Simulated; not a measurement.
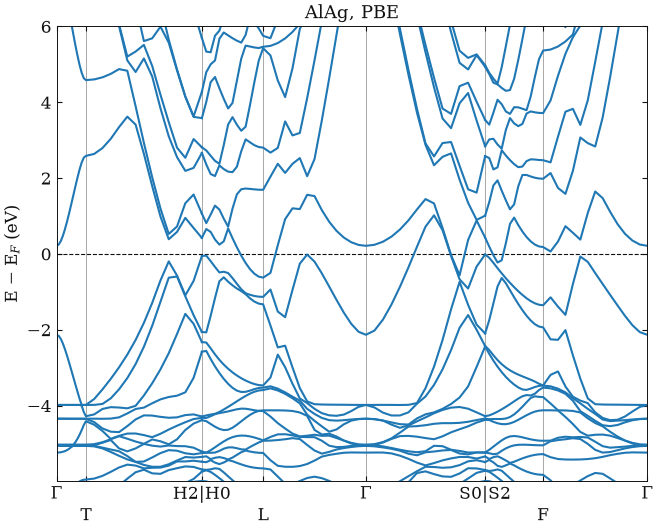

Band structure of AlAg, space group R-3m, 4 atoms in the cell. Level of theory: DFT PBE, scalar-relativistic, plane waves, PAW, no spin polarisation, 18×18×18 k mesh, 420 eV cutoff. Energies are counted from the Fermi level.

A metal: 2 bands cross the Fermi level along this path. At T the nearest levels lie 3.98 eV below and 2.59 eV above the Fermi level.

Cost: the PBE single point behind this (4 atoms in its input) needed 4.2 min on one thread (processor not recorded). The program was a development build.
